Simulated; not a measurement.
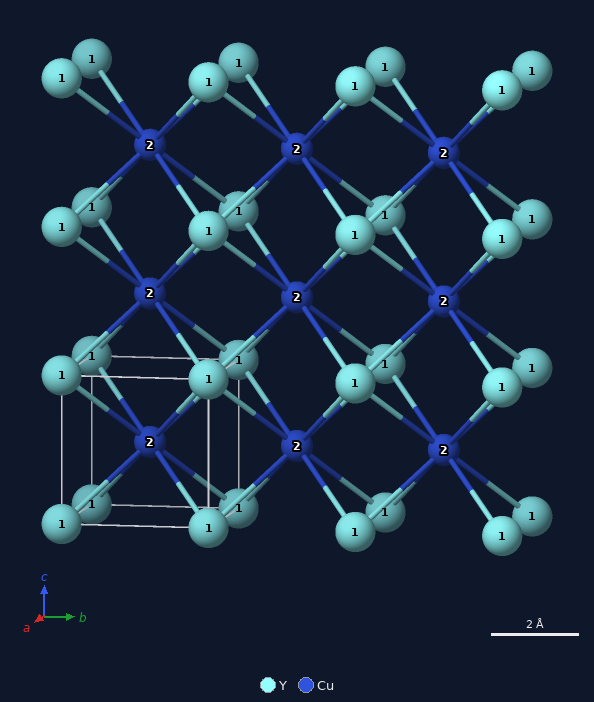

Figure 1. The structure (ball-and-stick view of the cell of the calculation, repeated 1 × 3 × 3, seen slightly off an axis; atoms are numbered from 1 in the order of the input). Near neighbours in the crystal (not all of them lie inside the picture): Y has 8 Cu at 2.99 Å; Cu has 8 Y at 2.99 Å.

**Single-point calculation, with input and output: YCu**

- system: YCu (Pm-3m, 2 atoms in the cell)
- method: DFT PBEsol, scalar-relativistic, plane waves, PAW, no spin polarisation

The structure derives from a Materials Project entry. Figures and captions count atoms from 1; the log counts them from 0 in places.

## Input
```yaml
crystal:
  lattice:
    - [3.45811539, 0.0, 0.0]
    - [0.0, 3.45811539, 0.0]
    - [0.0, 0.0, 3.45811539]
  atoms:
    - { symbol: "Y", position: [0.0, 0.0, 0.0] }
    - { symbol: Cu, position: [0.5, 0.5, 0.5] }
basis:
  ecutwfc: 500
  fft_grid_basis: typed
kpoints:
  mp_grid: { grid: [10, 10, 10] }
hamiltonian:
  xc: pbesol
scf:
  occupations: { method: gaussian, width: 0.05 }
output:
  forces: true
  stress: true
  eigenvalues: true
  bader: true
  write_density: true
  volumetric_format: npy
  elf: true
```

Machine: 1 thread of Arm Neoverse V1, 24 GiB of memory available, shared host.

Command:
```bash
dft run input.yaml --threads 1 --pin off --max-ram 2560MiB --backend cpu --events-out ev --progress --plain --runs-dir out
```

## Output
```
Engine: dft, aarch64-unknown-linux-gnu
Pseudopotentials: kind: paw
Pseudopotential: Y, paw, valence charge 11, recommended cutoff 420 eV (normal), Y.paw
Pseudopotential: Cu, paw, valence charge 19, recommended cutoff 420 eV (normal), Cu.paw
Functional definition: PBEsol
  exchange = pbesol_x
  correlation = pbesol_c
Crystal: 2 atoms, lattice volume = 41.354 Å³
Basis set: ecut = 500 eV, 1021 PW (Γ), exchange–correlation on 54×54×54 points (8 copies of the dense FFT grid, shifted against one another)
Bands: 19, of which v1, the nominal top of the filled ones, is band 15 counted from 1 (14 counted from 0)
Symmetry: 48 space group operations
Space group: Pm-3m (ITA 221), of the structure as read, at distance tolerance 3.5e-5 Å
k-points: 56 of 1000
Non-local potential: Y, projectors of the file, l = 0: 3, l = 1: 2, l = 2: 2, l = 3: 1
Non-local potential: Cu, projectors of the file, l = 0: 3, l = 1: 2, l = 2: 3, l = 3: 1
PAW form: soft (Blöchl's): semilocal exchange-correlation on the pseudo side does not see the compensation charge
PAW frozen core: Y, regenerated for the run's functional, and the local potential with it (the file was generated under x = pbe(κ = 0.804, μ = 0.2195149727645171), c = pbe(β = 0.06672455060314922))
PAW frozen core: Cu, regenerated for the run's functional, and the local potential with it (the file was generated under x = pbe(κ = 0.804, μ = 0.2195149727645171), c = pbe(β = 0.06672455060314922))
PAW one-centre angular grid: Y, 590 points (default); XC on 64 Gauss nodes
PAW one-centre angular grid: Cu, 590 points (default); XC on 64 Gauss nodes
Initial density: superposition of atomic densities (neutral atoms: chi_scale 0, normalization atom), corrected by the library's trained network
Initial wavefunctions: pseudopotential atomic-orbital guess
Functional: x = pbesol(κ = 0.804, μ = 0.12345679012345678), c = pbesol(β = 0.046)
SCF iter   1: F=—  HF=-10384.296973 eV  |F-HF|=—  |Δ(HF+E_count)|=         —  Δρ=1.39e-2  dr2=4.84e-2  ethr=1.77e-3  ⟨swp⟩=5.6  Hψ=4523  notcnv=0
preconditioner: auto → Resta (q_TF=auto, 2.586 Å⁻¹)  ε∞=6.5  [insulator: Δε(μ)=0.112 eV  Ē_g=11.009 eV  σ=0.050 eV  W_gap=0.87  n_scr=18 (ndim 8)  ℏωp=25.8 eV  f_vac=0.000  D(μ)=0.43/eV (n_scr^D=0)  ε∞_Penn≈6.5]
SCF iter   2: F=—  HF=-10384.289978 eV  |F-HF|=—  |Δ(HF+E_count)|=   6.99e-3  Δρ=1.25e-3  dr2=4.35e-4  ethr=1.61e-4  ⟨swp⟩=2.0  Hψ=2056  notcnv=0  defer=11
SCF iter   3: F=—  HF=-10384.289670 eV  |F-HF|=—  |Δ(HF+E_count)|=   3.08e-4  Δρ=1.34e-3  dr2=5.90e-4  ethr=1.45e-6  ⟨swp⟩=2.0  Hψ=1804  notcnv=0  defer=11
SCF iter   4: F=—  HF=-10384.289555 eV  |F-HF|=—  |Δ(HF+E_count)|=   1.15e-4  Δρ=4.86e-4  dr2=8.04e-5  ethr=1.45e-6  ⟨swp⟩=2.5  Hψ=1424  notcnv=0  defer=11
SCF iter   5: F=—  HF=-10384.289541 eV  |F-HF|=—  |Δ(HF+E_count)|=   1.42e-5  Δρ=1.21e-4  dr2=5.15e-6  ethr=2.68e-7  ⟨swp⟩=1.8  Hψ=1205  notcnv=0  defer=11
SCF iter   6: F=—  HF=-10384.289540 eV  |F-HF|=—  |Δ(HF+E_count)|=   6.92e-7  Δρ=1.64e-5  dr2=1.08e-7  ethr=1.72e-8  ⟨swp⟩=2.2  Hψ=1653  notcnv=0  defer=11
SCF iter   7: F=-10384.289540 eV  HF=-10384.289540 eV  |F-HF|=7.22e-10  |Δ(HF+E_count)|=   1.22e-8  Δρ=1.62e-6  dr2=8.46e-10  ethr=3.33e-10  ⟨swp⟩=4.6  Hψ=3611  notcnv=0
SCF 1 converged in 7 iterations: F = -10384.289540 eV  dr2 = 8.46e-10
  greatest PAW one-centre occupation: 1.000 electrons in one spin orbital (limit 2), on the Cu atom at site 1 (counted from 0), in its partial waves of l = 0
SCF converged after 7 iterations
Free energy (F): -10384.289540 eV
Harris-Foulkes:  -10384.289540 eV  (|F-HF|=7.22e-10)
Internal energy: -10384.288991 eV  (E = F + TS)
E sigma→0 (E₀):  -10384.289266 eV
Entropy (-TS):   -0.000549 eV (-0.275 meV/atom)
Fermi energy:    12.272674 eV
--- Per-component energies (eV) ---
  E_band       = -536.201232
  E_kinetic    = 605.256748
  E_local      = -5685.614446  (includes V_loc(G=0)·N_el)
  E_nonlocal   = 440.720627
  E_hartree    = 2459.305901
  E_xc         = -260.798541
  E_vxc        = -313.612265  (∫ρ·V_xc dr)
  E_paw        = -4398.299602  (= ΣΔE_a)
  E_vpaw       = -501.566194  (= ΣTr[D̂ρ^β])
  E_aug_tail   = 0.000137  (compensation charges beyond the density's cutoff)
  E_ewald      = -3545.214791
  E_core_change = 0.354975  (= ΣΔE_core)
  E_smearing   = -0.000549  (= −TS)
  E_closure    = -0.000000  (closes the sum)
  Σ components = -10384.289540   (vs F -10384.289540, Δ=0.00e0)
--- Forces (eV/Å), atoms counted from 1 ---
  atom   1  Y     -0.00000000     0.00000000    -0.00000000
  atom   2  Cu     0.00000000     0.00000000     0.00000000
  max |Σ_I F_I| component: 2.73e-29 eV/Å
--- Stress (GPa, compression-positive) ---
       -1.970721       0.000000       0.000000
        0.000000      -1.970721      -0.000000
        0.000000       0.000000      -1.970721
  P = ⅓ Tr σ = -1.9707 GPa (-19.707 kbar)
--- Band table (eV; the first three rows and the last of 56) ---
  k-point 0: bands = ["-100.1967", "-57.7106", "-57.7106", "-57.7106", "-30.2536", "-10.0886", "-10.0886", "-10.0886", "5.7626", "8.6879", "8.6879", "9.4325", "9.4325", "9.4325", "12.7660", "12.7660", "17.0785", "17.0785", "17.0785"]
  k-point 1: bands = ["-100.1967", "-57.7107", "-57.7106", "-57.7106", "-30.2501", "-10.1350", "-10.0848", "-10.0848", "5.9289", "8.7233", "8.7391", "9.4267", "9.4267", "9.4400", "12.7556", "12.7747", "16.3685", "16.3685", "17.0766"]
  k-point 2: bands = ["-100.1967", "-57.7109", "-57.7105", "-57.7105", "-30.2411", "-10.2541", "-10.0749", "-10.0749", "6.4061", "8.8189", "8.8676", "9.4124", "9.4124", "9.4599", "12.6197", "12.7262", "15.4324", "15.4324", "17.0716"]
  k-point 55: bands = ["-100.1966", "-57.7114", "-57.7114", "-57.7114", "-30.1488", "-10.4209", "-10.4209", "-10.4209", "9.1924", "9.1924", "9.1924", "9.7325", "9.7325", "10.6133", "10.6133", "10.6133", "13.8514", "18.5289", "18.5289"]
--- Bader charges: 2 sites ---
  site symbol  charge [e]  shift [e]
     0      Y      1.3548     0.0000
     1     Cu     -1.3548     0.0000
  estimated error of the sums over rays = 2.3e-4 e
```

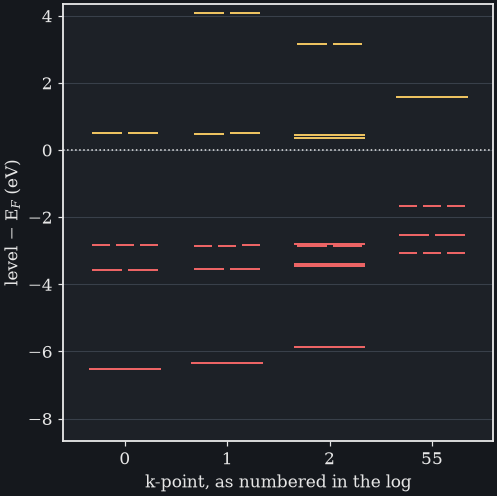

Figure 2. Kohn–Sham levels near the Fermi level (dotted) at the few k-points that the log prints; levels within 0.02 eV of each other stand side by side. The system is metallic on the full mesh.

## Key numbers

- outcome: converged
- space group (tolerance 0.01 Å): Pm-3m (221)
- electrons treated: 30
- free energy: −10384.2895 eV
- Fermi energy: 12.273 eV
- gap on the k-point mesh: none (metallic)
- pressure: −1.97 GPa
- largest force (length of the vector): under 0.001 eV/Å
- wall time: 10 s
- peak memory: 0.35 GiB
